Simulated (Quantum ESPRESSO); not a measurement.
# Band structure of MoS₂

Two layers of MoS₂, with a = 3.169 Å in the plane. These bands were taken from a PBEsol calculation with spin–orbit coupling by Quantum ESPRESSO (a plane-wave cutoff of 1088 eV and 12 × 12 × 1 k-points). Zero is the top of the valence band.

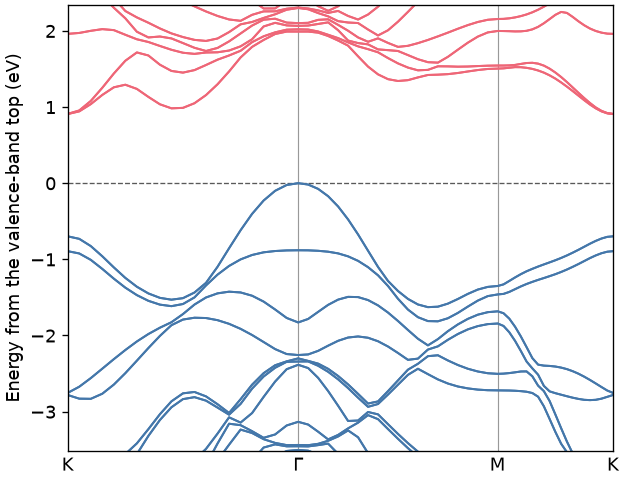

On the lines shown, the highest filled state is at Γ, the lowest empty one at K. The gap between them is 0.91 eV and indirect; the smallest vertical gap is 1.61 eV, at K. Gaps from PBEsol tend to fall short of measured ones, often by a third or more.

```
point  highest filled (eV)  lowest empty (eV)  difference (eV)
    K                −0.70               0.91             1.61
    Γ                 0.00               1.99             1.99
    M                −1.35               1.50             2.85
```

Wall times in the study that this comes from, which may hold more runs than are used here (Quantum ESPRESSO's pw.x, PBEsol, spin-orbit, MoS2, 6 atoms, cutoff 1088.5 eV), all on 4 MPI ranks of AMD EPYC 9R45 (Zen 5), shared host:

| run | k-mesh | wall time |
| --- | --- | --- |
| SCF | 12×12×1 | 2.7 min |
| bands at fixed density | – | 4 min |

Each time is that of one step. Some steps read the files of earlier runs, which need not all be listed here.

[This study's Quantum ESPRESSO runs used version 7.5.]
